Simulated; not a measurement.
# The (100) face of CsCl-type CaCd (slab Ca2Cd3): surface electronic structure, part 3 of 4

How far below the vacuum do the levels of the (100) face of CsCl-type CaCd (slab Ca2Cd3) lie, and where along the normal do they sit?

DFT, PBEsol, plane-wave PAW, default files, scalar-relativistic (the session's first sound run).

So far, work function, upper face (eV): step 2 (relaxation) 3.83; step 3 (bands by layer) 3.77.

## Step 4: With spin–orbit coupling

This step: DFT, PBEsol, plane-wave PAW, default files, with spin-orbit coupling.

Spin–orbit coupling splits and shifts levels of heavy atoms, so the bands are solved again with spinors.

Input file input.yaml:

```yaml
crystal:
  lattice:
    - [3.80926031, 0.0, 0.0]
    - [0.0, 3.80926031, 0.0]
    - [0.0, 0.0, 23.61852062]
  atoms:
    - { symbol: Cd, position: [0.5, 0.5, 0.6570112567] }
    - { symbol: Ca, position: [1.0, 1.0, 0.5804338794] }
    - { symbol: Cd, position: [0.5, 0.5, 0.5] }
    - { symbol: Ca, position: [1.0, 1.0, 0.4195661206] }
    - { symbol: Cd, position: [0.5, 0.5, 0.3429887433] }
kpoints:
  mp_grid: { grid: [10, 10, 1] }
  band_path:
    path: [[0.5, 0.5, 0.0], [0.0, 0.0, 0.0], [0.5, 0.0, 0.0], [0.5, 0.5, 0.0]]
    npoints: 20
scf:
  occupations: { method: fermi_dirac, width: 0.05 }
  n_extra_bands: 20
hamiltonian:
  xc: pbesol
  pseudopotentials: { kind: paw_fr }
output:
  forces: true
  write_potential: true
  volumetric_format: []
  fatbands: true
magnetization:
  noncollinear: true
  spin_orbit: true
```

Started as:

```bash
$ dft run input.yaml --threads 4 --pin off --max-ram 8192MiB --backend cpu --events-out ev --progress --plain --runs-dir out
```

Numbers of over 12 decimals in the logs are rounded to 6 here.

Log:

```text
[...]
non-collinear run that drives no moment, with spin-orbit: no starting moment large enough to seed its density (crystal.atoms[].spin), no starting occupations that ask for one, no magnetisation constraint and no magnetic field, so the semilocal B_xc is pinned to zero
Crystal: 5 atoms, lattice volume = 342.716 Å³
Basis set: ecut = 420 eV, 6703 PW (Γ), exchange–correlation on 54×54×320 points (8 copies of the dense FFT grid, shifted against one another)
Bands: 100, of which v1, the nominal top of the filled ones, is band 80 counted from 1 (79 counted from 0)
Symmetry: 16 space group operations + 16 with time reversal
[...]
k-points: 21 of 100
Projection manifold: j_resolved (fully-relativistic pseudo-atomic orbitals)
[...]
SCF iter   1: F=—  HF=-28148.653944 eV  |F-HF|=—  |Δ(HF+E_count)|=         —  Δρ=1.94e-2  dr2=6.91e0  dr2_m=0.00e0 (ungated)  ethr=3.10e-3  |M|=0.00e0 ∫|m|=0.00e0 μB  |m|>n=0.0e0 m-floor=0.0e0 τ_xc=0.0e0  β_m=1.00  ⟨swp⟩=11.1  Hψ=5676  notcnv=0  defer=102
[...]
spin=Noncollinear: LDOS preconditioning applied to the charge; magnetization (m_x, m_y, m_z) channels mix plain (no charge-response kernel on spin).
SCF iter   2: F=—  HF=-28148.143797 eV  |F-HF|=—  |Δ(HF+E_count)|=   5.10e-1  Δρ=2.49e-2  dr2=1.95e0  dr2_m=0.00e0 (ungated)  ethr=3.10e-3  |M|=0.00e0 ∫|m|=0.00e0 μB  |m|>n=0.0e0 m-floor=0.0e0 τ_xc=0.0e0  β_m=0.67  ⟨swp⟩=3.2  Hψ=2384  notcnv=0  defer=172
[...]
SCF iter  10: F=-28147.537198 eV  HF=-28147.537198 eV  |F-HF|=2.87e-8  |Δ(HF+E_count)|=   7.22e-7  Δρ=2.64e-6  dr2=3.89e-8  dr2_m=0.00e0 (ungated)  ethr=1.25e-10  |M|=0.00e0 ∫|m|=0.00e0 μB  |m|>n=0.0e0 m-floor=0.0e0 τ_xc=0.0e0  ⟨swp⟩=18.2  Hψ=8941  notcnv=0
SCF 1 converged in 10 iterations: F = -28147.537198 eV  dr2 = 3.89e-8
[...]
SCF converged after 10 iterations
Magnetization: |M| = 0.0000 μB,  M = (+0.0000, +0.0000, +0.0000) μB
Absolute magnetization: 0.0000 μB (∫|m|)
  site 0: m = (+0.0000, +0.0000, +0.0000) μB, |m| = 0.0000 μB  (R = 1.34 Å)
  site 1: m = (+0.0000, +0.0000, +0.0000) μB, |m| = 0.0000 μB  (R = 1.34 Å)
  site 2: m = (+0.0000, +0.0000, +0.0000) μB, |m| = 0.0000 μB  (R = 1.36 Å)
  site 3: m = (+0.0000, +0.0000, +0.0000) μB, |m| = 0.0000 μB  (R = 1.34 Å)
  site 4: m = (+0.0000, +0.0000, +0.0000) μB, |m| = 0.0000 μB  (R = 1.34 Å)
Free energy (F): -28147.537198 eV
[...]
Internal energy: -28147.496680 eV  (E = F + TS)
E sigma→0 (E₀):  -28147.516939 eV
Entropy (-TS):   -0.040518 eV (-8.104 meV/atom)
Fermi energy:    1.688266 eV
[...]
--- Forces (eV/Å), atoms counted from 1 ---
  atom   1  Cd    -0.00000000     0.00000000    -0.02179307
  atom   2  Ca     0.00000000     0.00000000    -0.10615297
  atom   3  Cd    -0.00000000    -0.00000000     0.00000000
  atom   4  Ca     0.00000000     0.00000000     0.10615297
  atom   5  Cd     0.00000000     0.00000000     0.02179307
  max |Σ_I F_I| component: 2.78e-17 eV/Å
--- Band table (eV; the first three rows and the last of 21) ---
  k-point 0: bands = [... 76 lower, 0.2035, 0.2035, 1.9037, 1.9037, 3.0421, 3.0421, 3.1605, 3.1605, ... 16 higher]
  k-point 1: bands = [... 76 lower, 0.3169, 0.3169, 1.9852, 1.9852, 2.9133, 2.9133, 3.1464, 3.1464, ... 16 higher]
  k-point 2: bands = [... 76 lower, 0.6464, 0.6464, 2.1486, 2.1486, 2.3236, 2.3236, 2.8590, 2.8590, ... 16 higher]
  k-point 20: bands = [... 76 lower, 1.1217, 1.1217, 1.5047, 1.5047, 1.7420, 1.7420, 1.7495, 1.7495, ... 16 higher]
```

The job ended after 2.9 min (4 threads of Arm Neoverse V2, shared host; peak memory 2.9 GiB).

Numbers from this step:

```yaml
free_energy: -28147.5372 eV
energy_at_zero_smearing: -28147.5169 eV
smearing_term_ts: 0.04052 eV
fermi_energy: 1.688 eV
work_function_upper_face: 3.786 eV
work_function_lower_face: 3.786 eV
```

The electronic bands at the labelled points (eV, zero at the Fermi level; # counts the bands kept):

```
point     #7     #8     #9    #10    #11    #12   #13   #14
    M  -0.57  -0.57  -0.18  -0.18   0.05   0.05  0.06  0.06
    Γ  -1.49  -1.49   0.21   0.21   1.35   1.35  1.47  1.47
    X  -2.40  -2.40  -1.25  -1.25  -0.30  -0.30  0.40  0.40
    M  -0.57  -0.57  -0.18  -0.18   0.05   0.05  0.06  0.06
```

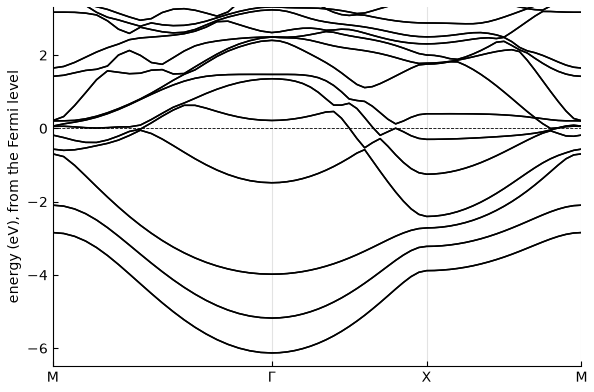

Electronic bands along the path.

Side by side:

```
                      quantity  this run  base run  difference
work function, upper face (eV)    3.7863    3.7654      0.0209
work function, lower face (eV)    3.7863    3.7654      0.0209
```

Of the bands kept, 6 cross the Fermi level on this path (spinor bands, one electron each).

## Step 5: Before relaxation

This step: DFT, PBEsol, plane-wave PAW, default files, scalar-relativistic.

The unrelaxed cell shows how much of the result comes from relaxation.

Input file input.yaml:

```yaml
crystal:
  lattice:
    - [3.80926031, 0.0, 0.0]
    - [0.0, 3.80926031, 0.0]
    - [0.0, 0.0, 23.61852062]
  atoms:
    - { symbol: Cd, position: [0.5, 0.5, 0.661282765] }
    - { symbol: Ca, position: [1.0, 1.0, 0.580641382] }
    - { symbol: Cd, position: [0.5, 0.5, 0.5] }
    - { symbol: Ca, position: [1.0, 1.0, 0.419358618] }
    - { symbol: Cd, position: [0.5, 0.5, 0.338717235] }
kpoints:
  mp_grid: { grid: [10, 10, 1] }
scf:
  occupations: { method: fermi_dirac, width: 0.05 }
  n_extra_bands: 10
hamiltonian:
  xc: pbesol
  pseudopotentials: { kind: paw }
output:
  forces: true
  write_potential: true
  volumetric_format: []
  efg: { contact_densities: true }
  dos:
    projected: true
    de: 0.05
    e_range: [-30, 12]
    method: { smearing: { sigma: 0.15, scheme: gaussian } }
  eigenstates:
    kpoints:
      - [0.5, 0.5, 0.0]
      - [0.475, 0.475, 0.0]
      - [0.45, 0.45, 0.0]
      - [0.425, 0.425, 0.0]
      - [0.4, 0.4, 0.0]
      - [0.375, 0.375, 0.0]
      # [... 40 more points ...]
      - [0.5, 0.42857143, 0.0]
      - [0.5, 0.46428571, 0.0]
    e_range: [-8.0, 4.0]
    unfold:
      supercell_matrix: [[1, 0, 0], [0, 1, 0], [0, 0, 1]]
      layers:
        axis: 3
        edges: [0.169359, 0.439519, 0.439619, 0.560381, 0.560481, 0.830641]
```

Log:

```text
[...]
Crystal: 5 atoms, lattice volume = 342.716 Å³
Basis set: ecut = 420 eV, 6703 PW (Γ), exchange–correlation on 54×54×320 points (8 copies of the dense FFT grid, shifted against one another)
Bands: 50, of which v1, the nominal top of the filled ones, is band 40 counted from 1 (39 counted from 0)
Symmetry: 16 space group operations
[...]
k-points: 21 of 100
[...]
SCF iter   1: F=—  HF=-28139.527119 eV  |F-HF|=—  |Δ(HF+E_count)|=         —  Δρ=2.15e-3  dr2=4.11e-2  ethr=1.77e-3  ⟨swp⟩=13.2  Hψ=5352  notcnv=0  defer=16
[...]
SCF iter   9: F=-28139.517194 eV  HF=-28139.517194 eV  |F-HF|=1.84e-8  |Δ(HF+E_count)|=   2.59e-7  Δρ=1.83e-6  dr2=1.72e-8  ethr=1.25e-10  ⟨swp⟩=18.0  Hψ=7267  notcnv=0
SCF 1 converged in 9 iterations: F = -28139.517194 eV  dr2 = 1.72e-8
[...]
SCF converged after 9 iterations
Free energy (F): -28139.517194 eV
[...]
Internal energy: -28139.470147 eV  (E = F + TS)
E sigma→0 (E₀):  -28139.493671 eV
Entropy (-TS):   -0.047047 eV (-9.409 meV/atom)
Fermi energy:    1.749558 eV
[...]
--- Forces (eV/Å), atoms counted from 1 ---
  atom   1  Cd     0.00000000     0.00000000    -0.12575426
  atom   2  Ca     0.00000000     0.00000000    -0.01257795
  atom   3  Cd    -0.00000000     0.00000000     0.00000000
  atom   4  Ca     0.00000000     0.00000000     0.01257795
  atom   5  Cd     0.00000000     0.00000000     0.12575426
  max |Σ_I F_I| component: 7.57e-29 eV/Å
[...]
atom   1  Cd V_zz =    +5.548898   η = 0.0000   by run symmetry: allowed
            electrostatic potential = -7696.711988 V   contact ρ = 1034464.352529 e/Å³
  atom   2  Ca V_zz =    -0.029483   η = 0.0000   by run symmetry: allowed
            electrostatic potential = -2206.720248 V   contact ρ = 41142.538053 e/Å³
  atom   3  Cd V_zz =    +1.669795   η = 0.0000   by run symmetry: allowed
            electrostatic potential = -7696.807828 V   contact ρ = 1034450.924852 e/Å³
  atom   4  Ca V_zz =    -0.029483   η = 0.0000   by run symmetry: allowed
            electrostatic potential = -2206.720248 V   contact ρ = 41142.538053 e/Å³
  atom   5  Cd V_zz =    +5.548898   η = 0.0000   by run symmetry: allowed
            electrostatic potential = -7696.711988 V   contact ρ = 1034464.352529 e/Å³
--- Band table (eV; the first three rows and the last of 21) ---
  k-point 0: bands = [... 36 lower, -3.3990, -2.3171, 0.1786, 1.8967, 3.0769, 3.1930, 4.0197, 4.1877, ... 6 higher]
  k-point 1: bands = [... 36 lower, -3.2890, -2.2439, 0.2936, 1.9785, 2.9560, 3.1851, 3.8439, 4.0041, ... 6 higher]
  k-point 2: bands = [... 36 lower, -2.9659, -2.0245, 0.6281, 2.1831, 2.3414, 2.9224, 3.4013, 3.9028, ... 6 higher]
  k-point 20: bands = [... 36 lower, -0.2501, 1.1159, 1.1159, 1.4863, 1.9113, 1.9113, 1.9143, 1.9143, ... 6 higher]
```

It took 12 s on 4 threads; peak memory 0.95 GiB.

Numbers from this step:

```yaml
free_energy: -28139.5172 eV
energy_at_zero_smearing: -28139.4937 eV
smearing_term_ts: 0.04705 eV
fermi_energy: 1.750 eV
share_of_occupied_states_in_no_projected_shell: 0.048 of the occupied states in the window
dos_at_the_fermi_level: 5.309 states/eV/cell
work_function_upper_face: 3.713 eV
work_function_lower_face: 3.713 eV
```

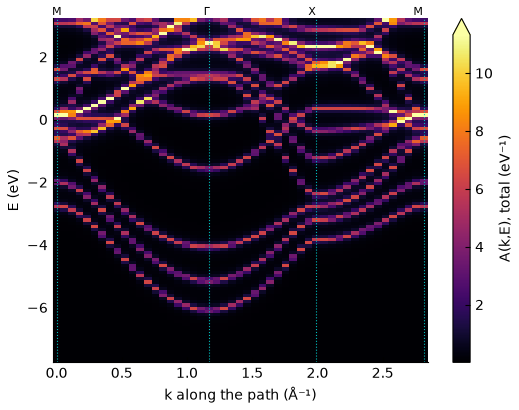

A(k,E), total over k along the path and E. Zero: Fermi level.

Peaks of A(k,E) at the labelled points: for each region the eleven nearest the zero at most, each over 6 % of that point's highest, and the highest may be left out; weight and spread sum the levels within three half widths or 0.3 eV, so near peaks share levels. Peaks of the spectral function, the first 40 of 82 rows:

```
point  weight on  E (eV)  A (1/eV)  weight near the peak  rms spread of levels (eV)
    M      total   -2.76     6.351                     1                          0
    M      total      -2     6.434                     1                          0
    M      total   -0.64     12.76                     2                          0
    M      total   -0.26     6.937                     1                          0
    M      total    0.16      25.5                     4                      0.002
    M      total    1.28     6.535                     1                          0
    M      total     1.6     6.379                     1                          0
    M      total     3.1     6.594                     1                          0
    M        top   -2.76     1.763                 0.277                          0
    M        top      -2      2.89                 0.451                          0
    M        top   -0.64     1.246                 0.184                          0
    M        top   -0.26      2.38                 0.344                          0
    M        top    0.16     12.38                 1.948                      0.002
    M        top    1.28     2.682                 0.415                          0
    M        top     1.6      1.34                 0.203                          0
    M        top     3.1     2.886                 0.443                          0
    M     middle   -2.76     2.819                 0.446                          0
    M     middle      -2      0.65                 0.097                          0
    M     middle   -0.64     10.26                 1.631                          0
    M     middle   -0.26     2.175                 0.312                          0
    M     middle    0.16     0.728                 0.103                      0.002
    M     middle    1.28     1.166                 0.169                          0
    M     middle     1.6     3.699                 0.594                          0
    M     middle     3.1      0.82                 0.113                          0
    Γ      total   -6.08     6.361                     1                          0
    Γ      total   -5.14      6.22                     1                          0
    Γ      total   -4.06      6.28                     1                          0
    Γ      total   -1.58     6.185                     1                          0
    Γ      total    0.14     6.285                     1                          0
    Γ      total    1.34      7.27                     2                      0.058
    Γ      total    1.44     7.479                     2                      0.058
    Γ      total    2.28     7.877                     4                      0.075
    Γ      total    2.44     19.44                     4                      0.075
    Γ        top   -6.08     1.526                 0.239                          0
    Γ        top   -5.14     2.939                 0.474                          0
    Γ        top   -4.06     2.163                 0.344                          0
    Γ        top   -1.58     2.331                 0.377                          0
    Γ        top    0.14     2.605                 0.415                          0
    Γ        top    1.34     2.946                 0.827                      0.058
    Γ        top    1.44     3.146                 0.827                      0.058
```

The DOS has structure finer than the step of the table below, so its rows give means over 2.5 eV, whole bins alone (the curve runs from -24.5 to 2.77 eV). Peaks (eV: height): total -22.52: 40.6, -8.62: 84.7; Cd 4d -8.62: 84.4; Cd 5s -4.62: 0.811, -3.33: 2.09, -0.53: 0.444, 2.08: 0.376; Cd 5p* 0.07: 2.97, 1.27: 2.20, 2.17: 5.45; Ca 4s -5.03: 0.581, -4.22: 0.552, -1.32: 0.886, -0.53: 1.03.

* holds the states left over by the projection beside any projected weight of its own, shared among the starred shells. Table of DOS by E, zero at the Fermi level; means over each step; 7 of 8 lines; values in states/eV/cell:

```
E (eV)  total    Cd 4d    Cd 5s   Cd 5p*    Ca 4s   Ca 3d*    Ca 4p
 -22.5   4.80  0.00216  0.00998   2.8e-5  0.00453        0        0
 -20.0      0        0        0        0        0        0        0
 -17.5      0        0        0        0        0        0        0
 -15.0      0        0        0        0        0        0        0
 -12.5      0        0        0        0        0        0        0
 -10.0   2.61     2.60  0.00183  0.00143  0.00529   9.5e-4   5.4e-4
  -7.5   9.40     9.37  0.00956  0.00486   0.0102  0.00322  0.00188
  -5.0   1.05  0.00673    0.688   0.0124    0.331  0.00756  0.00856
  -2.5   1.65  0.00940     1.16    0.118    0.272   0.0780  0.00509
   0.0   3.22  0.00939    0.244     1.49    0.489    0.990   9.7e-4
```

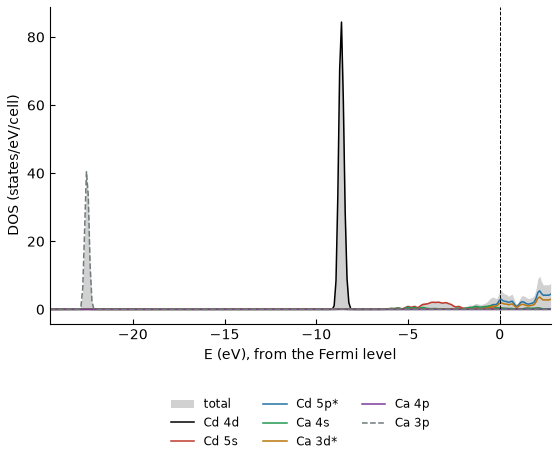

DOS, plotted against E.

This run's widths, added to any smearing of the DOS itself: Gaussian 0.3 eV, Lorentzian 0.05 eV plus 0.08 an eV of depth. Table of intensity by binding energy, zero at the Fermi level; values in % of the maximum within 13 eV:

```
binding energy (eV)  21.2 eV  40.8 eV  1486.7 eV  9251.7 eV
                  0     12.7     1.50      0.732       3.57
                  2     1.92    0.580      0.946       6.39
                  4     1.53    0.963       2.00       14.8
                  6     2.50     2.38       2.58       4.47
                  8     35.2     34.5       35.3       35.5
                 10     8.61     8.67       8.64       8.69
                 12        -     1.46       1.51       1.55
                 14        -    0.589      0.669      0.699
                 16        -    0.337      0.472      0.501
                 18        -    0.258      0.533      0.572
                 20        -    0.340       1.16       1.25
                 22        -     1.44       6.63       7.16
                 24        -    0.561       2.46       2.66
```

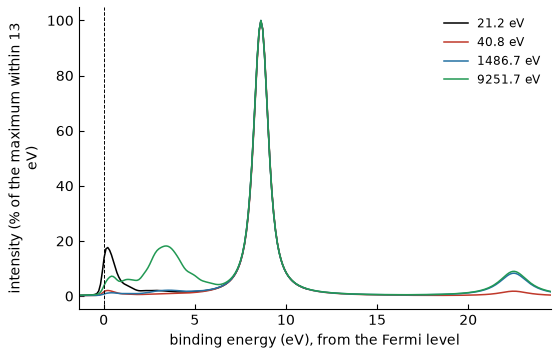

Intensity against binding energy.

Maxima picked by a test of local sharpness, so broad peaks and shoulders can be missing; peaks within 0.45 eV of a curve's cut are left out. Valence peaks, by row:

```
photon energy (eV)  binding energy (eV)  height (% of the maximum within 13 eV)  main shell  its share (%)
              21.2                 8.65                                     100       Cd 4d          99.83
              21.2                  0.2                                   17.74      Ca 3d*          87.85
              40.8                 8.65                                     100       Cd 4d          99.97
              1487                 22.5                                   8.308       Ca 3p          98.78
              1487                 8.65                                     100       Cd 4d          99.92
              9252                 22.5                                   8.982       Ca 3p          97.91
              9252                 8.65                                     100       Cd 4d          99.58
              9252                  3.4                                   18.19       Cd 5s          93.44
              9252                 0.45                                   7.245       Cd 5s          49.95
```

The planar mean, electrostatic potential oscillates, so the rows of the table below give means over windows of 1.92 Å about each position, cut where the curve ends. Its maxima inside the range that stand out by 2 % of the span (Å: eV): 9.0: -2.07, 10.9: -1.79, 12.7: -1.79, 14.6: -2.07. Its minima: 8.1: -4.48, 9.9: -8.28, 11.8: -4.50, 13.7: -8.28, 15.5: -4.48.

From the Fermi level. Planar mean, electrostatic potential against z; means over each step:

```
z (Å)  planar mean, electrostatic potential (eV)
 0.96                                       3.71
 2.88                                       3.71
 4.80                                       3.69
 6.72                                       1.60
 8.64                                      -3.72
10.56                                      -4.66
12.48                                      -3.62
14.40                                      -4.80
16.32                                     -0.718
18.24                                       3.62
20.16                                       3.71
22.08                                       3.71
```

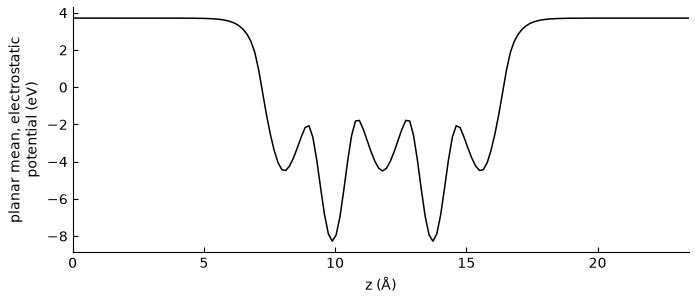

Planar mean, electrostatic potential against z.

Spectra as before, but with a recipe of its own (widths, and in some runs the light), which changes peak heights and what is resolved: Gaussian 0.3 eV, Lorentzian 0.05 eV plus 0.08 times the binding energy, unpolarised light, analyser at 90°, emission 30° from the normal, Fermi edge at 300 K; some photon energies differ too.

Levels are drawn here with a half width of 0.05 eV, so heights of A(k,E) don't compare between steps with other widths.

The two runs compared:

```
                               quantity  this run  base run  difference
         work function, upper face (eV)    3.7126    3.7654     -0.0528
         work function, lower face (eV)    3.7126    3.7654     -0.0528
DOS at the Fermi level (states/eV/cell)    5.3088    5.0175       0.291
```

The two runs differ clearly in the work function, upper face: 3.71 eV against 3.77 eV.

(Part 3 of 4 ends here.)

[Logs are printed without paths, hosts, clocks, repeated set-up lines and the standing remarks that a program may print on its own settings, such as how far it seeks lower states.]

[Hosts, paths, dates, database ids (printed as entryN), source tags and the programs' standing remarks are cut or masked in the printed files.]

[Maps of the electrostatic potential energy from the program leave out the sawtooth potential of an applied field or a dipole correction, so their vacuum need not be flat; work functions include it.]
